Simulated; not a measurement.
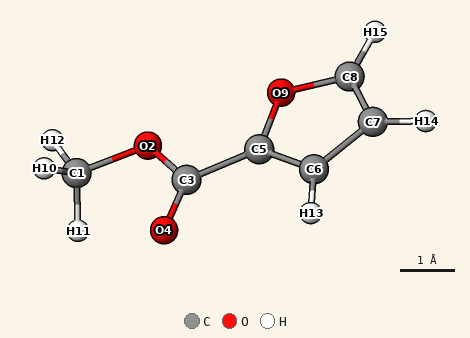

Figure 1. The structure as given in the input (ball-and-stick view, seen at a tilt; atoms are numbered from 1 in the order of the input). Bond lengths as drawn: C–C 1.38 to 1.47 Å, C–H 1.09 to 1.11 Å and C–O 1.22 to 1.43 Å.

## Geometry relaxation of C₆H₆O₃

- system: C₆H₆O₃, SMILES COC(=O)c1ccco1
- method: RKS PBE0-D4/def2-TZVP

The geometry: PBE-D4/def2-SVP start. Figures and captions count atoms from 1; the log counts them from 0 in places.

**Input**
```yaml
crystal:
  periodic: [false, false, false]
  atoms:
    - {symbol: C, position_ang: [2.649129, -1.445330, -0.392666]}
    - {symbol: O, position_ang: [1.336329, -1.090380, 0.051195]}
    - {symbol: C, position_ang: [0.847054, 0.055996, -0.483435]}
    - {symbol: O, position_ang: [1.449520, 0.754938, -1.282500]}
    - {symbol: C, position_ang: [-0.501655, 0.368221, 0.009070]}
    - {symbol: C, position_ang: [-1.322929, 1.437743, -0.298497]}
    - {symbol: C, position_ang: [-2.518613, 1.251273, 0.458130]}
    - {symbol: C, position_ang: [-2.336157, 0.082816, 1.169426]}
    - {symbol: O, position_ang: [-1.122546, -0.458969, 0.906388]}
    - {symbol: H, position_ang: [3.383071, -0.655520, -0.132184]}
    - {symbol: H, position_ang: [2.672462, -1.584860, -1.492790]}
    - {symbol: H, position_ang: [2.901805, -2.390114, 0.120900]}
    - {symbol: H, position_ang: [-1.071413, 2.248018, -0.990572]}
    - {symbol: H, position_ang: [-3.404519, 1.895155, 0.478356]}
    - {symbol: H, position_ang: [-2.961537, -0.468987, 1.879170]}
basis:
  gaussian: {orbitals: def2-TZVP}
hamiltonian: {xc: pbe0, dispersion: d4}
relax: {f_tol: 0.005, max_steps: 150}
```

Launch command:
```bash
dft run in.yaml --threads 2 --pin off --events-out ev --progress --plain --max-ram 32768MiB --backend cuda --devices 0, --max-vram 18GiB
```

**What the program printed**
```
Functional definition: PBE0
  name "PBE0"
  cite "Adamo & Barone, J. Chem. Phys. 110, 6158 (1999) doi:10.1063/1.478522"
  cite "Perdew, Burke & Ernzerhof, Phys. Rev. Lett. 77, 3865 (1996) doi:10.1103/PhysRevLett.77.3865"
  parent pbe
  parameter a = 0.25
  parameter kappa = 0.804
  parameter beta = 0.06672455060314922
  exchange = (1 - a)*pbe_x(kappa = kappa, mu = beta*pi^2/3) + a*exact_x
  correlation = pbe_c(beta = beta)
1797 factors; their error is unknown
mean field evaluation 1: about -12441.4690 eV, gradient 7.0e1 eV
mean field evaluation 2: about -12435.0849 eV, gradient 9.1e1 eV
mean field evaluation 4: about -12450.9854 eV, gradient 6.6e0 eV
mean field evaluation 8: about -12451.0654 eV, gradient 2.0e-1 eV
mean field evaluation 16: about -12451.0758 eV, gradient 1.0e-2 eV
mean field -12451.07577856 eV, -457.5685952198 hartree, gradient 1.8e-5 eV, S^2 0.000000; 0 other end points of the search recorded, 0 dependent functions left out
the calculation of the forces begins
reference -12451.07581377 eV, -457.5685965138 hartree; 33, 33 occupied and 282, 282 virtual orbitals, 1797 factors
relax step   1: F+E_penalty+E_count = -12451.38185898 eV  Δ(F+E_penalty+E_count) = +0.000e0 eV  max|allowed force component| = 9.400e-1 eV/Å  Δτ_max = 0.0000 Å  (34 SCF iters, accepted)
these checks for a lower state are left out or cut short: starts, cluster_reference, orbital_swaps, neighbouring_geometries, increment
1797 factors; their error is unknown
mean field -12451.16122920 eV, -457.5717354730 hartree, gradient 2.4e-5 eV, S^2 0.000000; 0 other end points of the search recorded, 0 dependent functions left out
the calculation of the forces begins
reference -12451.16126417 eV, -457.5717367580 hartree; 33, 33 occupied and 282, 282 virtual orbitals, 1797 factors
relax step   2: F+E_penalty+E_count = -12451.46930133 eV  Δ(F+E_penalty+E_count) = -8.744e-2 eV  max|allowed force component| = 2.865e-1 eV/Å  Δτ_max = 0.0345 Å  (35 SCF iters, accepted)
these checks for a lower state are left out or cut short: starts, cluster_reference, orbital_swaps, neighbouring_geometries, increment
1797 factors; their error is unknown
mean field evaluation 32: about -12451.1678 eV, gradient 6.8e-1 eV
mean field -12451.16834884 eV, -457.5719971147 hartree, gradient 2.0e-5 eV, S^2 0.000000; 0 other end points of the search recorded, 0 dependent functions left out
the calculation of the forces begins
reference -12451.16838371 eV, -457.5719983962 hartree; 33, 33 occupied and 282, 282 virtual orbitals, 1797 factors
relax step   3: F+E_penalty+E_count = -12451.47710558 eV  Δ(F+E_penalty+E_count) = -7.804e-3 eV  max|allowed force component| = 9.206e-2 eV/Å  Δτ_max = 0.0124 Å  (35 SCF iters, accepted)
these checks for a lower state are left out or cut short: starts, cluster_reference, orbital_swaps, neighbouring_geometries, increment
1797 factors; their error is unknown
mean field -12451.16849121 eV, -457.5720023467 hartree, gradient 2.0e-5 eV, S^2 0.000000; 0 other end points of the search recorded, 0 dependent functions left out
the calculation of the forces begins
reference -12451.16852608 eV, -457.5720036283 hartree; 33, 33 occupied and 282, 282 virtual orbitals, 1797 factors
relax step   4: F+E_penalty+E_count = -12451.47723656 eV  Δ(F+E_penalty+E_count) = -1.310e-4 eV  max|allowed force component| = 3.434e-2 eV/Å  Δτ_max = 0.0013 Å  (35 SCF iters, accepted)
these checks for a lower state are left out or cut short: starts, cluster_reference, orbital_swaps, neighbouring_geometries, increment
1797 factors; their error is unknown
mean field -12451.16854043 eV, -457.5720041558 hartree, gradient 2.1e-5 eV, S^2 0.000000; 0 other end points of the search recorded, 0 dependent functions left out
the calculation of the forces begins
reference -12451.16857531 eV, -457.5720054375 hartree; 33, 33 occupied and 282, 282 virtual orbitals, 1797 factors
relax step   5: F+E_penalty+E_count = -12451.47726416 eV  Δ(F+E_penalty+E_count) = -2.760e-5 eV  max|allowed force component| = 1.195e-2 eV/Å  Δτ_max = 0.0011 Å  (36 SCF iters, accepted)
these checks for a lower state are left out or cut short: starts, cluster_reference, orbital_swaps, neighbouring_geometries, increment
1797 factors; their error is unknown
mean field -12451.16854853 eV, -457.5720044532 hartree, gradient 2.0e-5 eV, S^2 0.000000; 0 other end points of the search recorded, 0 dependent functions left out
the calculation of the forces begins
reference -12451.16858340 eV, -457.5720057349 hartree; 33, 33 occupied and 282, 282 virtual orbitals, 1797 factors
relax step   6: F+E_penalty+E_count = -12451.47726844 eV  Δ(F+E_penalty+E_count) = -4.277e-6 eV  max|allowed force component| = 7.178e-3 eV/Å  Δτ_max = 0.0010 Å  (34 SCF iters, accepted)
these checks for a lower state are left out or cut short: starts, cluster_reference, orbital_swaps, neighbouring_geometries, increment
1797 factors; their error is unknown
mean field evaluation 64: about -12451.1685 eV, gradient 2.1e-5 eV
mean field -12451.16854727 eV, -457.5720044072 hartree, gradient 2.1e-5 eV, S^2 0.000000; 0 other end points of the search recorded, 0 dependent functions left out
the calculation of the forces begins
reference -12451.16858215 eV, -457.5720056889 hartree; 33, 33 occupied and 282, 282 virtual orbitals, 1797 factors
relax step   7: F+E_penalty+E_count = -12451.47727020 eV  Δ(F+E_penalty+E_count) = -1.757e-6 eV  max|allowed force component| = 8.638e-4 eV/Å  Δτ_max = 0.0003 Å  (35 SCF iters, accepted)
```

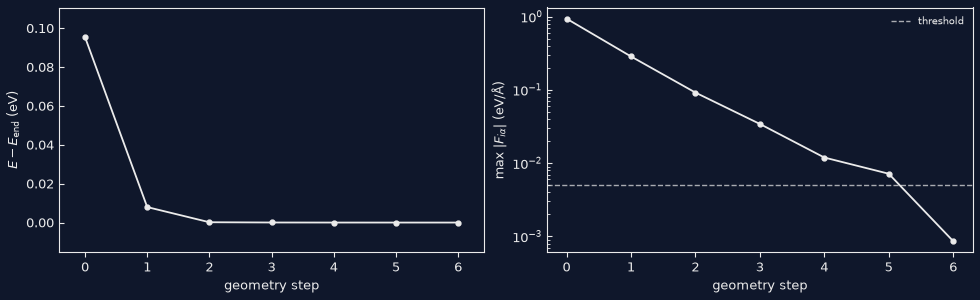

Figure 2. Progress of the relaxation, step by step (the first geometry is step 0 here and step 1 in the log).

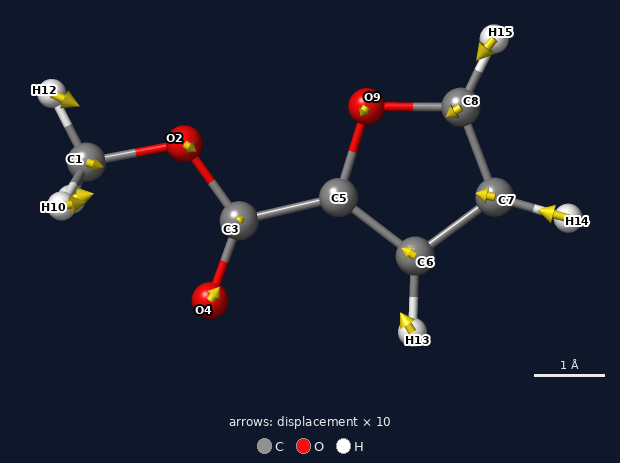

Figure 3. The starting structure with the displacements as yellow arrows, magnified 10 times (ball-and-stick view, seen on its broad side). The two geometries are laid on each other by the best rigid fit. After 6 geometry steps the energy has fallen by 0.095 eV. Largest force component: 0.94 eV/Å at the start, 0.00086 eV/Å at the end. The atom that moves furthest after the best rigid fit is H14 (0.046 Å). Largest moves by element: H 0.046 Å, C 0.029 Å, O 0.024 Å. Distances before and after: C5–C6 1.383 → 1.361 Å, O2–C3 1.356 → 1.335 Å, C1–H10 1.109 → 1.091 Å, C7–H14 1.095 → 1.078 Å. (Atoms are counted from 1 in the order of the input.)

```
1797 factors; their error is unknown
mean field -12451.16854727 eV, -457.5720044072 hartree, gradient 2.1e-5 eV, S^2 0.000000; 1 other end points of the search recorded, 0 dependent functions left out
the calculation of the forces begins
reference -12451.16858215 eV, -457.5720056889 hartree; 33, 33 occupied and 282, 282 virtual orbitals, 1797 factors
Total energy: -12451.47730507 eV, -457.5833510470 hartree
Atom 0 at     2.628503    -1.430169    -0.392440 Å, force     0.000243     0.000196    -0.000018 eV/Å
Atom 1 at     1.322741    -1.074947     0.047704 Å, force    -0.000619    -0.000791     0.000163 eV/Å
Atom 2 at     0.840635     0.053803    -0.478195 Å, force     0.000864     0.000491     0.000244 eV/Å
Atom 3 at     1.433537     0.745885    -1.266799 Å, force    -0.000430     0.000208    -0.000196 eV/Å
Atom 4 at    -0.499341     0.368464     0.007795 Å, force     0.000130     0.000336    -0.000253 eV/Å
Atom 5 at    -1.306897     1.420976    -0.294904 Å, force     0.000485    -0.000312     0.000193 eV/Å
Atom 6 at    -2.494353     1.235564     0.456232 Å, force    -0.000317    -0.000284     0.000012 eV/Å
Atom 7 at    -2.313839     0.084955     1.155652 Å, force     0.000604     0.000003     0.000189 eV/Å
Atom 8 at    -1.111894    -0.452022     0.895601 Å, force    -0.000569    -0.000233    -0.000181 eV/Å
Atom 9 at     3.347056    -0.651929    -0.131321 Å, force    -0.000068    -0.000010    -0.000143 eV/Å
Atom 10 at     2.643900    -1.573519    -1.473797 Å, force    -0.000022    -0.000161     0.000060 eV/Å
Atom 11 at     2.869783    -2.359108     0.118973 Å, force     0.000118     0.000098     0.000031 eV/Å
Atom 12 at    -1.060813     2.219712    -0.975346 Å, force    -0.000362     0.000104     0.000104 eV/Å
Atom 13 at    -3.366843     1.868228     0.477410 Å, force     0.000125     0.000087    -0.000182 eV/Å
Atom 14 at    -2.932174    -0.455894     1.853426 Å, force    -0.000182     0.000270    -0.000023 eV/Å
Dipole moment:    -0.263332    -0.154364     0.244583 e Å
```

**Trajectory as extended XYZ (Å, eV, eV/Å), 7 frames, from step=1 to step=7**
```
15
Properties=species:S:1:pos:R:3:forces:R:3 step=1 energy=-12451.38186
C     2.6491   -1.4453   -0.3927    0.3190  -0.0005  -0.1643
O     1.3363   -1.0904    0.0512   -0.0175   0.6349  -0.4311
C     0.8471    0.0560   -0.4834    0.5869   0.1060  -0.3825
O     1.4495    0.7549   -1.2825   -0.7115  -0.8188   0.9400
C    -0.5017    0.3682    0.0091   -0.5375   0.4270  -0.0132
C    -1.3229    1.4377   -0.2985    0.3260  -0.5023   0.1749
C    -2.5186    1.2513    0.4581    0.1235  -0.4788   0.2652
C    -2.3362    0.0828    1.1694    0.1278   0.3706  -0.3227
O    -1.1225   -0.4590    0.9064   -0.2558   0.6237  -0.2954
H     3.3831   -0.6555   -0.1322   -0.4178  -0.4007  -0.0897
H     2.6725   -1.5849   -1.4928   -0.0707   0.0560   0.5800
H     2.9018   -2.3901    0.1209   -0.1780   0.4913  -0.2426
H    -1.0714    2.2480   -0.9906   -0.1351  -0.4506   0.3830
H    -3.4045    1.8952    0.4784    0.4902  -0.3732   0.0009
H    -2.9615   -0.4690    1.8792    0.3506   0.3154  -0.4025
15
Properties=species:S:1:pos:R:3:forces:R:3 step=2 energy=-12451.46930
C     2.6338   -1.4330   -0.3931    0.0848  -0.0164  -0.0329
O     1.3261   -1.0820    0.0509   -0.0350   0.2865  -0.1809
C     0.8417    0.0545   -0.4797    0.1546  -0.1688   0.0381
O     1.4378    0.7456   -1.2697   -0.1246  -0.1308   0.1551
C    -0.4991    0.3677    0.0080   -0.2491   0.1227   0.0461
C    -1.3112    1.4252   -0.2959    0.1453  -0.1795   0.0475
C    -2.5002    1.2404    0.4559    0.0148  -0.1640   0.1057
C    -2.3208    0.0850    1.1597    0.1003   0.0996  -0.1209
O    -1.1150   -0.4550    0.8997   -0.0840   0.2363  -0.1203
H     3.3557   -0.6509   -0.1307   -0.1208  -0.1197  -0.0317
H     2.6502   -1.5737   -1.4800   -0.0150   0.0186   0.1716
H     2.8792   -2.3667    0.1174   -0.0368   0.1336  -0.0719
H    -1.0621    2.2258   -0.9796   -0.0403  -0.1099   0.0969
H    -3.3759    1.8761    0.4766    0.1249  -0.0932  -0.0013
H    -2.9402   -0.4588    1.8605    0.0807   0.0852  -0.1012
15
Properties=species:S:1:pos:R:3:forces:R:3 step=3 energy=-12451.47711
C     2.6279   -1.4294   -0.3926   -0.0053  -0.0103   0.0102
O     1.3220   -1.0765    0.0493   -0.0102   0.0617  -0.0362
C     0.8402    0.0542   -0.4781    0.0225  -0.0921   0.0468
O     1.4345    0.7442   -1.2666    0.0031   0.0253  -0.0169
C    -0.4992    0.3682    0.0079   -0.0211  -0.0094   0.0172
C    -1.3069    1.4203   -0.2948    0.0186   0.0124  -0.0172
C    -2.4940    1.2357    0.4558   -0.0226   0.0086   0.0055
C    -2.3142    0.0858    1.1557    0.0244  -0.0263   0.0043
O    -1.1124   -0.4521    0.8961    0.0086   0.0122  -0.0107
H     3.3460   -0.6514   -0.1305    0.0049   0.0085   0.0030
H     2.6432   -1.5708   -1.4739   -0.0021  -0.0009  -0.0101
H     2.8706   -2.3589    0.1167    0.0012  -0.0075   0.0047
H    -1.0595    2.2180   -0.9757   -0.0043   0.0092  -0.0039
H    -3.3663    1.8682    0.4770   -0.0056   0.0074  -0.0021
H    -2.9317   -0.4554    1.8536   -0.0121   0.0011   0.0055
15
Properties=species:S:1:pos:R:3:forces:R:3 step=4 energy=-12451.47724
C     2.6280   -1.4297   -0.3924    0.0009  -0.0059   0.0039
O     1.3222   -1.0756    0.0484   -0.0043   0.0201  -0.0142
C     0.8402    0.0537   -0.4784    0.0145  -0.0343   0.0230
O     1.4342    0.7448   -1.2668   -0.0035   0.0121  -0.0089
C    -0.4993    0.3682    0.0078   -0.0087   0.0030   0.0031
C    -1.3068    1.4207   -0.2949    0.0088   0.0030  -0.0084
C    -2.4942    1.2357    0.4560   -0.0075   0.0007   0.0043
C    -2.3139    0.0853    1.1557    0.0075  -0.0104   0.0038
O    -1.1120   -0.4520    0.8959    0.0022   0.0028  -0.0054
H     3.3463   -0.6515   -0.1307    0.0010   0.0022   0.0004
H     2.6434   -1.5720   -1.4738   -0.0005  -0.0002  -0.0024
H     2.8701   -2.3590    0.1179   -0.0003  -0.0017   0.0015
H    -1.0599    2.2189   -0.9755   -0.0034   0.0032  -0.0006
H    -3.3668    1.8682    0.4772   -0.0010   0.0027  -0.0013
H    -2.9316   -0.4559    1.8536   -0.0056   0.0027   0.0012
15
Properties=species:S:1:pos:R:3:forces:R:3 step=5 energy=-12451.47726
C     2.6284   -1.4302   -0.3924    0.0012   0.0005  -0.0003
O     1.3227   -1.0748    0.0478    0.0009  -0.0027   0.0052
C     0.8409    0.0542   -0.4777   -0.0007  -0.0035  -0.0120
O     1.4337    0.7457   -1.2668   -0.0023   0.0029   0.0050
C    -0.4993    0.3685    0.0079    0.0007   0.0033  -0.0037
C    -1.3071    1.4208   -0.2952    0.0022   0.0004   0.0035
C    -2.4944    1.2356    0.4562    0.0006  -0.0032  -0.0009
C    -2.3138    0.0850    1.1557   -0.0009   0.0001   0.0000
O    -1.1119   -0.4520    0.8955    0.0007   0.0005   0.0037
H     3.3472   -0.6522   -0.1309   -0.0003  -0.0007  -0.0004
H     2.6438   -1.5730   -1.4739   -0.0001  -0.0001   0.0007
H     2.8695   -2.3594    0.1185   -0.0005   0.0008  -0.0001
H    -1.0609    2.2194   -0.9758   -0.0012   0.0002   0.0008
H    -3.3670    1.8682    0.4775    0.0005   0.0001  -0.0007
H    -2.9319   -0.4559    1.8536   -0.0007   0.0013  -0.0008
15
Properties=species:S:1:pos:R:3:forces:R:3 step=6 energy=-12451.47727
C     2.6286   -1.4302   -0.3924    0.0000   0.0011  -0.0007
O     1.3228   -1.0749    0.0475   -0.0013  -0.0046   0.0013
C     0.8405    0.0537   -0.4784    0.0031   0.0072   0.0012
O     1.4335    0.7459   -1.2669   -0.0020  -0.0019  -0.0005
C    -0.4994    0.3685    0.0077    0.0016   0.0008  -0.0008
C    -1.3069    1.4211   -0.2948   -0.0015  -0.0025  -0.0009
C    -2.4944    1.2355    0.4562    0.0017   0.0005   0.0014
C    -2.3138    0.0850    1.1557   -0.0005   0.0003  -0.0014
O    -1.1119   -0.4520    0.8956   -0.0012  -0.0013   0.0003
H     3.3471   -0.6520   -0.1313   -0.0002  -0.0001  -0.0001
H     2.6440   -1.5736   -1.4738    0.0001  -0.0003   0.0003
H     2.8697   -2.3591    0.1191    0.0000   0.0003  -0.0001
H    -1.0608    2.2199   -0.9752   -0.0005  -0.0001   0.0001
H    -3.3670    1.8681    0.4773    0.0004   0.0002   0.0000
H    -2.9321   -0.4559    1.8535    0.0001   0.0003  -0.0002
15
Properties=species:S:1:pos:R:3:forces:R:3 step=7 energy=-12451.47727
C     2.6285   -1.4302   -0.3924    0.0002   0.0002   0.0000
O     1.3227   -1.0749    0.0477   -0.0006  -0.0008   0.0002
C     0.8406    0.0538   -0.4782    0.0009   0.0005   0.0002
O     1.4335    0.7459   -1.2668   -0.0004   0.0002  -0.0002
C    -0.4993    0.3685    0.0078    0.0001   0.0003  -0.0003
C    -1.3069    1.4210   -0.2949    0.0005  -0.0003   0.0002
C    -2.4944    1.2356    0.4562   -0.0003  -0.0003   0.0000
C    -2.3138    0.0850    1.1557    0.0006   0.0000   0.0002
O    -1.1119   -0.4520    0.8956   -0.0006  -0.0002  -0.0002
H     3.3471   -0.6519   -0.1313   -0.0001   0.0000  -0.0001
H     2.6439   -1.5735   -1.4738    0.0000  -0.0002   0.0001
H     2.8698   -2.3591    0.1190    0.0001   0.0001   0.0000
H    -1.0608    2.2197   -0.9753   -0.0004   0.0001   0.0001
H    -3.3668    1.8682    0.4774    0.0001   0.0001  -0.0002
H    -2.9322   -0.4559    1.8534   -0.0002   0.0003   0.0000
```

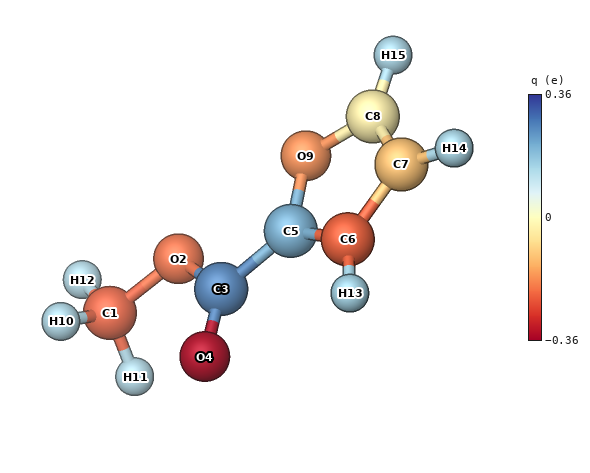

Figure 4. Mulliken charges, as the colour of each atom (ball-and-stick view, seen at a tilt; atoms are numbered from 1 in the order of the input). By element: C −0.23 to +0.27, O −0.34 to −0.18 and H +0.14 to +0.15 e.

**Summary**

- outcome: converged
- total energy: −12451.4773 eV
- mean-field energy: −12451.1686 eV
- dispersion energy: −0.3087 eV
- SCF solution under orbital rotations: stable
- largest force (length of the vector) at the end: 0.001 eV/Å
- dipole moment: 1.88 D
- hardware: 2 CPU threads and a GPU, shared host
- wall time: 29 s (CPU time 28 s)
- peak memory: 0.93 GiB

Hardware: one NVIDIA H100 GPU, with 2 threads of AMD EPYC 7R13. The machine and GPU were shared with other jobs. The program was a development build.
